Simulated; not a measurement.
# Si3N4 (P6_3/m):V_N (site 1), thermodynamic levels from a 42-atom cell

Charge states of V_N (site 1) in Si3N4 (P6_3/m), set against the band edges. Model: a cell of 42 host atoms with 1 N taken out.

Calculated with an electronic-structure code; place-levels on PBEsol runs: charge-transition levels and formation energies with image-charge correction and potential alignment at the atomic sites; PAW set soft_1.

## Step 1: The starting structure

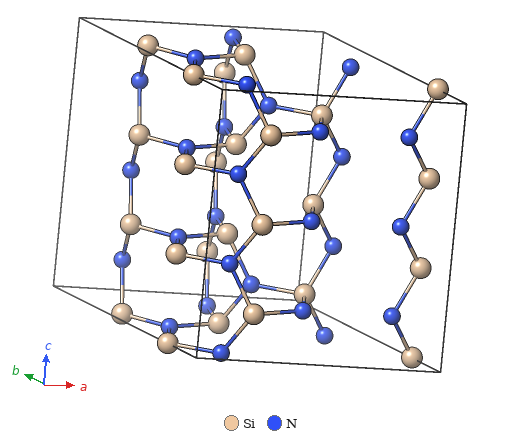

Start, viewed slightly off an axis; silicon light orange, nitrogen blue. Some periodic images of atoms are drawn too.

The cell holds 41 atoms: 18 Si and 23 N. Its edges and angles: a = 7.624 Å, b = 7.624 Å, c = 8.731 Å, α = 90.0°, β = 90.0°, γ = 120.0°. It derives from Si3N4 (space group P6_3/m). Nearest the centre at fractional (0.670, 0.700, 0.417): Si5 at 1.74 Å, Si19 at 1.74 Å, Si17 at 1.74 Å, N22 at 2.78 Å, N27 at 2.82 Å, N14 at 2.82 Å, N9 at 2.82 Å, N23 at 2.82 Å.

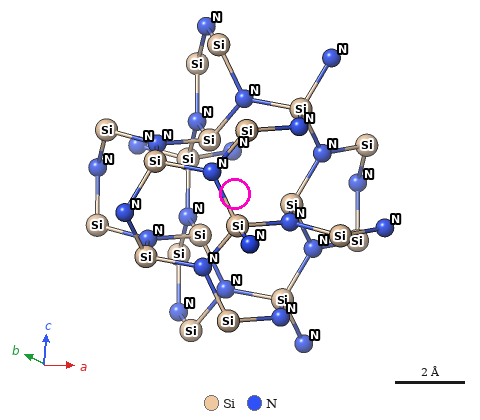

The atoms within 5 Å of the centre. A ring marks the centre wherever it is empty.

Coordinates:

```xyz
41
Lattice="7.6245 0.0000 0.0000 -3.8122 6.6030 0.0000 0.0000 0.0000 8.7308" Properties=species:S:1:pos:R:3 pbc="T T T"
Si   -1.3768    5.4544    2.1827
Si    2.2124    1.5348    0.7276
Si    4.0352    3.9196    0.7276
Si   -0.2230    2.6834    2.1827
Si    1.5999    5.0681    2.1827
Si    5.1891    1.1485    0.7276
N     0.0000    4.4020    2.1827
N     3.8122    2.2010    0.7276
N     4.8445    4.4239    2.1827
N    -1.4090    6.4074    0.7276
N     2.4413    4.6195    0.7276
N     1.3710    1.9835    2.1827
N    -1.0323    2.1790    0.7276
N     5.2212    0.1956    2.1827
Si   -1.3768    5.4544    5.0929
Si    2.2124    1.5348    3.6378
Si    4.0352    3.9196    3.6378
Si   -0.2230    2.6834    5.0929
Si    1.5999    5.0681    5.0929
Si    5.1891    1.1485    3.6378
N     0.0000    4.4020    5.0929
N     3.8122    2.2010    3.6378
N     4.8445    4.4239    5.0929
N    -1.4090    6.4074    3.6378
N     1.3710    1.9835    5.0929
N    -1.0323    2.1790    3.6378
N     5.2212    0.1956    5.0929
Si   -1.3768    5.4544    8.0032
Si    2.2124    1.5348    6.5481
Si    4.0352    3.9196    6.5481
Si   -0.2230    2.6834    8.0032
Si    1.5999    5.0681    8.0032
Si    5.1891    1.1485    6.5481
N     0.0000    4.4020    8.0032
N     3.8122    2.2010    6.5481
N     4.8445    4.4239    8.0032
N    -1.4090    6.4074    6.5481
N     2.4413    4.6195    6.5481
N     1.3710    1.9835    8.0032
N    -1.0323    2.1790    6.5481
N     5.2212    0.1956    8.0032
```

The host's dielectric constants go in as inputs: (4.29, 4.29, 4.37) for the electrons alone, (8.29, 8.29, 8.25) with the ions, from a response run on this crystal (DFPT, PBEsol) at that run's own cell.

The cell's shortest repeat is 7.6 Å.

## Step 2: What was run first

A transition level is the Fermi level at which two charge states cost the same, so each charge needs its own total energy, at its own relaxed structure.

Random displacements of about 0.05 Å break the site symmetry at the start, so that the relaxation can reach a distorted minimum if there is one. Forces are taken at one point at (¼, ¼, ¼). The cell holds 1 electron fewer than the neutral one, with a uniform background that keeps it neutral on the whole.

The sampling was tested on the host first: at the k-points planned (1x1x1 shifted 0.25 0.25 0.25) its energy lies -0.005 eV an atom from the dense-mesh value, under the bound of 0.02 eV set for this test; that bounds the host's error, not the defect's.

One state's input; the others differ in charge, spin, start and seed, and in occupations where the table says so.

Input file qp1.relax/input.yaml:

```yaml
crystal:
  lattice:
    - [7.62445725, 0.0, 0.0]
    - [-3.81222863, 6.60297367, 0.0]
    - [0.0, 0.0, 2.91025578]
  atoms:
    - { symbol: Si, position: [0.23244548, 0.82605591, 0.75] }
    - { symbol: Si, position: [0.40638957, 0.23244548, 0.25] }
    - { symbol: Si, position: [0.82605591, 0.59361043, 0.25] }
    - { symbol: Si, position: [0.17394409, 0.40638957, 0.75] }
    - { symbol: Si, position: [0.59361043, 0.76755452, 0.75] }
    - { symbol: Si, position: [0.76755452, 0.17394409, 0.25] }
    - { symbol: "N", position: [0.33333333, 0.66666667, 0.75] }
    - { symbol: "N", position: [0.66666667, 0.33333333, 0.25] }
    - { symbol: "N", position: [0.97038412, 0.66999117, 0.75] }
    - { symbol: "N", position: [0.30039294, 0.97038412, 0.25] }
    - { symbol: "N", position: [0.66999117, 0.69960706, 0.25] }
    - { symbol: "N", position: [0.33000883, 0.30039294, 0.75] }
    - { symbol: "N", position: [0.02961588, 0.33000883, 0.25] }
    - { symbol: "N", position: [0.69960706, 0.02961588, 0.75] }
  supercell: [1, 1, 3]
  defects: [{ vacancy: 24 }]
total_charge: 1
basis:
  ecutwfc: 420
  xc_grid: 2
hamiltonian:
  xc: pbesol
  pseudopotentials: { kind: paw, paw: { folder: soft_1 }, xc_functional: pbe }
kpoints:
  mp_grid: { grid: [1, 1, 1], shift: [0.25, 0.25, 0.25] }
scf:
  occupations: { method: fixed }
  max_iter: 100
output:
  forces: true
  charged_corrections: { epsilon: [4.29, 4.29, 4.37], static_epsilon: [8.29, 8.29, 8.25] }
relax:
  f_tol: 0.02
  max_steps: 80
  random_displacement: { amplitude: 0.05, seed: 4556 }
checkpoint:
  write: "../qp1.relax.run"
  compress: false
  write_wavefunctions: true
  write_every: 100000
```

The run is started by

```bash
$ dft run input.yaml --threads 4 --pin off --max-ram 7536MiB --backend cpu --events-out ev --progress --plain --runs-dir out
```

The relaxed structure is kept and the sampling changed to a 2×2×2 shifted mesh.

The run of this state that the levels use, under PBEsol:

Input file qp1.point/input.yaml:

```yaml
crystal:
  checkpoint: "../qp1.relax.run"
  host: checkpoint
total_charge: 1
basis:
  ecutwfc: 420
  xc_grid: 2
hamiltonian:
  xc: pbesol
  pseudopotentials: { kind: paw, paw: { folder: soft_1 }, xc_functional: pbe }
kpoints:
  mp_grid: { grid: [2, 2, 2], shift: [0.5, 0.5, 0.5] }
scf:
  occupations: { method: fermi_dirac, width: 0.01 }
  max_iter: 100
output:
  forces: true
  eigenvalues: true
  charged_corrections:
    epsilon: [4.29, 4.29, 4.37]
    static_epsilon: [8.29, 8.29, 8.25]
    defect_position: [0.669991, 0.699607, 0.416667]
  eigenstates: { localisation: true }
  populations: true
  band_densities: [{ bands: [v1, v1] }, { bands: [c1, c1] }]
  write_density: true
  write_potential: true
  volumetric_format: npy
checkpoint:
  read: "../qp1.relax.run"
  write: "../qp1.point.run"
  compress: false
  write_wavefunctions: false
  write_every: 100000
```

Relaxations under PBEsol at one point at (¼, ¼, ¼); times on 4 threads of Arm Neoverse V1, shared host:

```csv
charge,moment (μB),occupations,outcome,steps,largest displacement against the far atoms (Å),time
0,1,fixed,converged,9,0.24,41 s
+1,0,fixed,converged,7,0.10,15 s
+2,1,fixed,converged,15,0.88,74 s
+3,0,fixed,not converged,-,-,12 s
+3,0,fermi-dirac,converged,12,0.89,31 s
+3,2,fixed,converged,15,0.88,85 s
```

Single points under PBEsol at a 2×2×2 shifted mesh; times on 4 threads of Arm Neoverse V1, shared host:

```csv
charge,moment (μB),occupations,outcome,time
0,1,fermi-dirac,converged,32 s
+1,0,fermi-dirac,converged,15 s
+2,1,fermi-dirac,converged,34 s
+3,0,fermi-dirac,converged,15 s
+3,2,fermi-dirac,converged,38 s
```

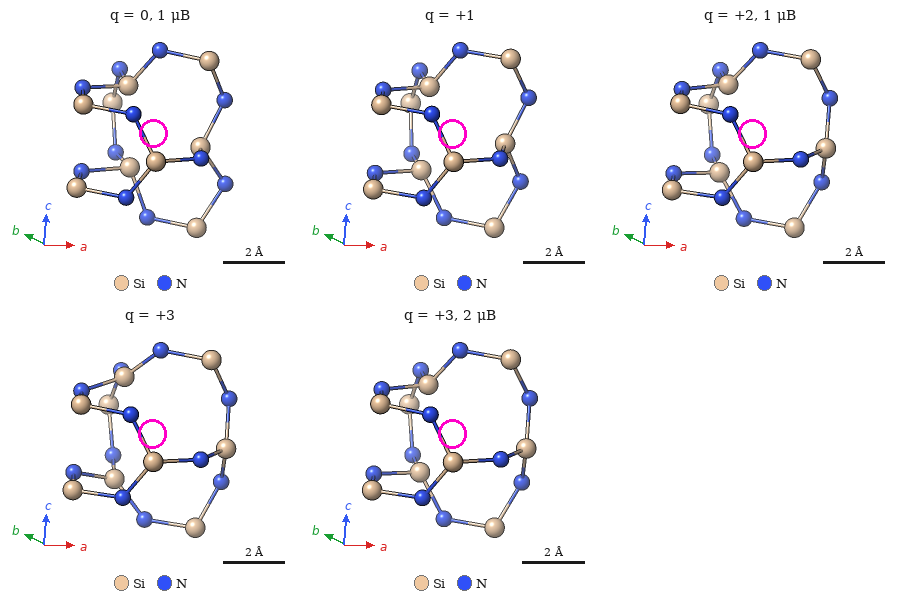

The structures near the centre after relaxation with PBEsol, by charge. A ring marks the centre wherever it is empty.

Distances (Å) from the ideal centre to the nearest atoms after relaxation with PBEsol:

```csv
charge,moment (μB),1.,2.,3.,4.,5.,6.
0,1,Si 1.53,Si 1.66,Si 1.81,N 2.61,N 2.71,N 2.72
+1,0,Si 1.73,Si 1.73,Si 1.83,N 2.76,N 2.78,N 2.78
+2,1,Si 1.81,Si 1.82,Si 2.57,N 2.77,N 2.77,N 2.82
+3,0,Si 2.10,Si 2.12,Si 2.60,N 2.76,N 2.77,N 2.81
+3,2,Si 1.80,Si 1.81,Si 2.58,N 2.76,N 2.76,N 2.81
```

## Step 3: Levels against the band edges, PBEsol

A charged cell interacts with its images and the background, and its potential has another zero than the host's. place-levels removes the first by a point-charge model, screened by the static dielectric constant since the ions have relaxed around the charge, and the second by comparing potentials at atoms far from the defect.

The host is a run of the defect-free crystal in the same cutoffs, grids and k-points, so that basis and sampling errors cancel in part in the differences. The host is run in a cell of 14 atoms on a matching mesh. Its band edges are searched through the zone by a band path, so the gap is smaller than, or equal to, that on the mesh. Chemical potentials are energies per atom of N (N2 molecule), run with the same functional and cutoff.

Input file levels.point.yaml:

```yaml
host:
  run: host.point.run
states: [q0_M1.point.run, qp1.point.run, qp2_M1.point.run, qp3.point.run, qp3_M2.point.run]
geometry_from:
  q0_M1.point.run: q0_M1.relax.run
  qp1.point.run: qp1.relax.run
  qp2_M1.point.run: qp2_M1.relax.run
  qp3.point.run: qp3.relax_smeared.run
  qp3_M2.point.run: qp3_M2.relax.run
  host.point.run: host.relax.run
chemical_potentials:
  "N":
    energy: -378.476431
    dataset: "<sha256 of the dataset>"
epsilon: [4.29, 4.29, 4.37]
static_epsilon: [8.29, 8.29, 8.25]
vertical:
  - { from: qp1.point.run, to: qp1.point_neutral.run }
  - { from: qp2_M1.point.run, to: qp2_M1.point_neutral.run }
  - { from: qp3.point.run, to: qp3.point_neutral.run }
  - { from: qp3_M2.point.run, to: qp3_M2.point_neutral.run }
```

The run is started by

```bash
$ dft place-levels levels.point.yaml -- --threads 4 --pin off --max-ram 7536MiB
```

The log of the run:

```text
[... repeated set-up lines and file paths are left out, and long positions are rounded to six places ...]
(+3/+2) 1.298 eV beneath the valence edge (-0.994 eV without the band-filling correction), in the valence band
(+2/+1) 0.247 eV beneath the valence edge (-0.567 eV without the band-filling correction), in the valence band
(+1/0) 1.567 eV above the valence edge, 2.621 eV under the conduction edge
formation energy of charge +3: +5.381 eV with the Fermi level at the valence edge
formation energy of charge +2: +4.083 eV with the Fermi level at the valence edge
formation energy of charge +1: +3.836 eV with the Fermi level at the valence edge
formation energy of charge 0: +5.403 eV with the Fermi level at the valence edge
vertical +1 to 0: no energy, since no alignment is typed
  the change from vertical[0].from (qp1.point.run) to vertical[0].to (qp1.point_neutral.run): by its potential at epsilon [4.29, 4.29, 4.37] it stands at 0.671 0.696 0.415, with an rms radius of about 1.8 Å (0.6 0.4 1.6 Å across the planes of the cell's [...]
vertical +2 to 0: no energy, since no alignment is typed
[...]
vertical[0].to (qp1.point_neutral.run): levels filled in part (TS 0.007 eV): its energy is of no whole electron's
  of vertical[0].to (qp1.point_neutral.run): its displacements don't fall off away from the defect: farther atoms stand 0.016 Å off the host's places. [...]
  of vertical[1].from (qp2_M1.point.run): its displacements don't fall off away from the defect: farther atoms stand 0.032 Å off the host's places. [...]
  of vertical[1].to (qp2_M1.point_neutral.run): its displacements don't fall off away from the defect: farther atoms stand 0.032 Å off the host's places. [...]
  of vertical[2].from (qp3.point.run): its displacements don't fall off away from the defect: farther atoms stand 0.039 Å off the host's places. [...]
  of vertical[2].to (qp3.point_neutral.run): its displacements don't fall off away from the defect: farther atoms stand 0.039 Å off the host's places. [...]
  vertical[3].from (qp3_M2.point.run): levels filled in part (TS 0.007 eV): its energy is of no whole electron's
  of vertical[3].from (qp3_M2.point.run): its displacements don't fall off away from the defect: farther atoms stand 0.041 Å off the host's places. [...]
  of vertical[3].to (qp3_M2.point_neutral.run): its displacements don't fall off away from the defect: farther atoms stand 0.041 Å off the host's places. [...]
```

It took 0.49 s on 4 threads of Arm Neoverse V1, shared host.

Levels between the charges placed, in eV above the valence top:

```csv
,gap (eV),(+3/+2),(+2/+1),(+1/0)
PBEsol,4.19,-1.30,-0.25,1.57
```

Corrections by state:

```csv
charge,moment (μB),image terms and alignment (eV),band filling (eV),ε used,"over the lowest of its charge, as the program ranks them, band filling apart (eV)"
+3,0.0,1.503,-0.016,"principal values (8.25, 8.29, 8.29)",0.000
+2,1.0,0.532,-0.320,"principal values (8.25, 8.29, 8.29)",0.000
+1,0.0,0.075,-,"principal values (8.25, 8.29, 8.29)",0.000
0,1.0,0.000,-,-,0.000
+3,2.0,1.091,-,"principal values (8.25, 8.29, 8.29)",0.131
```

The charged structures listed were also run neutral, and place-levels reads from each pair, by the potential or the spins, how wide the charge is by which they differ; that can be the carrier of either run.

```csv
charge,rms radius (Å),spread where it is widest against the cell (Å),wide from (Å),reading
+3,2.2,1.92,1.51,wide
+2,1.9,1.69,1.51,wide
+1,1.8,1.59,1.51,wide
```

The neutral runs of these pairs need not share the spin of the lowest neutral state, and very wide values only mean spread over the cell.

From the program's caveats on the states, each cut to its opening words:

- charge +3: it parts from the run at its places by a charge that spreads by about 1.9 Å along one vector (1.5 Å or more is wide), by its potential at epsilon [4.29, 4.29, [...]
- charge +3: a band-filling correction moves a carrier to the host's band edge, which changes its energy by -0.016 eV
- charge +3: its sublattices stand up to 0.1830 Å off the host's, which by the two runs' forces adds about +0.03 eV to its energy against the host's, and moves the band [...]
- charge +3: its displacements don't fall off away from the defect: farther atoms stand 0.039 Å off the host's places
- charge +2 (1 μB): it parts from the run at its places by a charge that spreads by about 1.7 Å along one vector (1.5 Å or more is wide), by its potential at epsilon [4.29, 4.29, [...]
- charge +2 (1 μB): a band-filling correction moves a carrier to the host's band edge, which changes its energy by -0.320 eV
- charge +2 (1 μB): its alignment with the host at atomic sites is doubtful: the mean over the far sites moves by -0.0601 eV from their farther parts to their nearer, more than [...]
- charge +2 (1 μB): its sublattices stand up to 0.0837 Å off the host's, which by the two runs' forces adds about +0.03 eV to its energy against the host's, and moves the band [...]
- charge +2 (1 μB): its displacements don't fall off away from the defect: farther atoms stand 0.032 Å off the host's places
- charge +1: it parts from the run at its places by a charge that spreads by about 1.6 Å along one vector (1.5 Å or more is wide), by its potential at epsilon [4.29, 4.29, [...]
- charge +1: its sublattices stand up to 0.0422 Å off the host's, which by the two runs' forces adds about +0.01 eV to its energy against the host's, and moves the band [...]
- charge +1: its displacements don't fall off away from the defect: farther atoms stand 0.016 Å off the host's places
- charge 0 (1 μB): its displacements don't fall off away from the defect: farther atoms stand 0.033 Å off the host's places
- charge +3 (2 μB): it parts from the run at its places by a charge that spreads by about 2.4 Å along one vector (1.5 Å or more is wide), by its potential at epsilon [4.29, 4.29, [...]

The host's formation energy from the elements is -1.218 eV per atom; it sets how far the chemical potentials can move.

Limit set by the element alone; other compounds of these elements are not counted. Chemical potentials from the elements' reference states: N 0.00 eV, Si -2.84 eV. Formation energies (N-rich), with the Fermi level at the valence top and at the conduction bottom (gap 4.19 eV):

```csv
charge,at valence top (eV),at conduction bottom (eV),correction included (eV)
+3,5.38,17.94,1.49
+2,4.08,12.46,0.21
+1,3.84,8.02,0.08
0,5.40,5.40,0.00
```

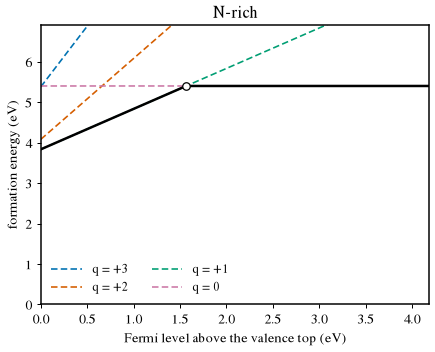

Formation energy against Fermi level; the thick line follows the lowest charge state and circles mark the transition levels.

Limit set by the element alone; other compounds of these elements are not counted. Chemical potentials from the elements' reference states: Si 0.00 eV, N -2.13 eV. Formation energies (Si-rich), with the Fermi level at the valence top and at the conduction bottom (gap 4.19 eV):

```csv
charge,at valence top (eV),at conduction bottom (eV),correction included (eV)
+3,3.25,15.81,1.49
+2,1.95,10.33,0.21
+1,1.70,5.89,0.08
0,3.27,3.27,0.00
```

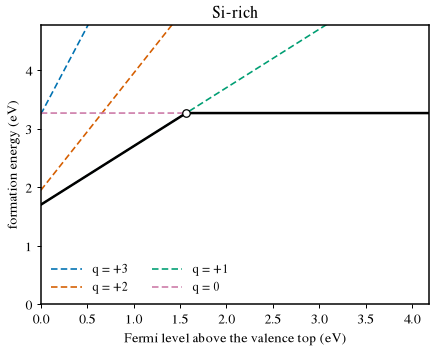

Formation energy against Fermi level; the thick line follows the lowest charge state and circles mark the transition levels.

Charge transition levels, in eV, zero at the valence-band top of the host:

```csv
,conduction bottom,valence top
V_N1,4.19,0.00
```

```csv
,level,energy (eV)
V_N1,(+2/+1),-0.25
V_N1,(+1/0),1.57
```

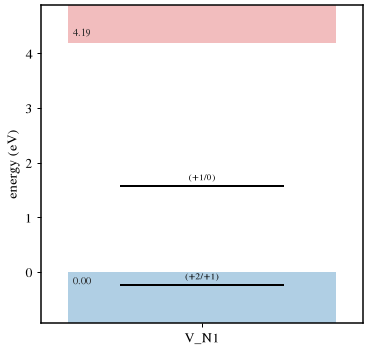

Charge transition levels. Shaded: valence and conduction bands.

## Step 4: What came out

```
gap of the host                                                          : 4.19 eV (PBEsol)
level (plus 3/plus 2)                                                    : 1.30 eV below the valence top (-0.99 eV above the valence top without the band-filling term)
level (plus 2/plus 1)                                                    : 0.25 eV below the valence top (-0.57 eV above the valence top without the band-filling term)
level (plus 1/0)                                                         : 1.57 eV above the valence top
lowest of the charges placed, just above the valence top (0.02 eV)       : +1
lowest of the charges placed, just below the conduction bottom (0.02 eV) : 0
lowest formation energy at mid-gap of the charges run, N-rich            : 5.40 eV
lowest formation energy at mid-gap of the charges run, Si-rich           : 3.27 eV
```

Of the charges placed (0, +1, +2 and +3), the lowest changes at 1.57 eV (+1/0) above the valence top, in a gap of 4.19 eV. Charges below 0 were not placed, so these runs say nothing of levels that involve them. States placed: +3 at 0 μB and 2 μB; +2 at 1 μB; +1 at 0 μB; 0 at 1 μB. Other spin states or structures, where not listed, weren't placed. The program finds carriers beyond a band edge of the host and adds a band-filling term at charge +2 (-0.32 eV) and +3 (-0.02 eV); steps to such a charge show no bound level, and a defect level inside a band would be read the same way. Corrections reach 1.5 eV, so the cell is small for these charges and their levels are rough. The program doubts the alignment of potentials for at least one state, a sign that the cell is small. Limits: the images are only 7.6 Å apart; PBEsol makes the gap too small and tends to spread out bound carriers; where a gas molecule sets a chemical potential or the host's formation energy, its binding is uncorrected; force components of up to 0.40 eV/Å remain in a run at the final settings.

[Logs are printed without paths, hosts, clocks, repeated set-up lines and the standing remarks that a program may print on its own settings, such as how far it seeks lower states.]

[Hosts, paths, dates, database ids (printed as entryN), source tags and the programs' standing remarks are cut or masked in the printed files.]

[Where a table of states has a column of steps, it counts the stored structures, which are thinned; the runs took as many ionic steps or more.]

[A defect's name tells the site on which it was built; relaxed atoms can leave that site.]

[For some hosts the program warned that the k-mesh of the response run may be too coarse for force constants and the static dielectric constant; such warnings are not shown here.]
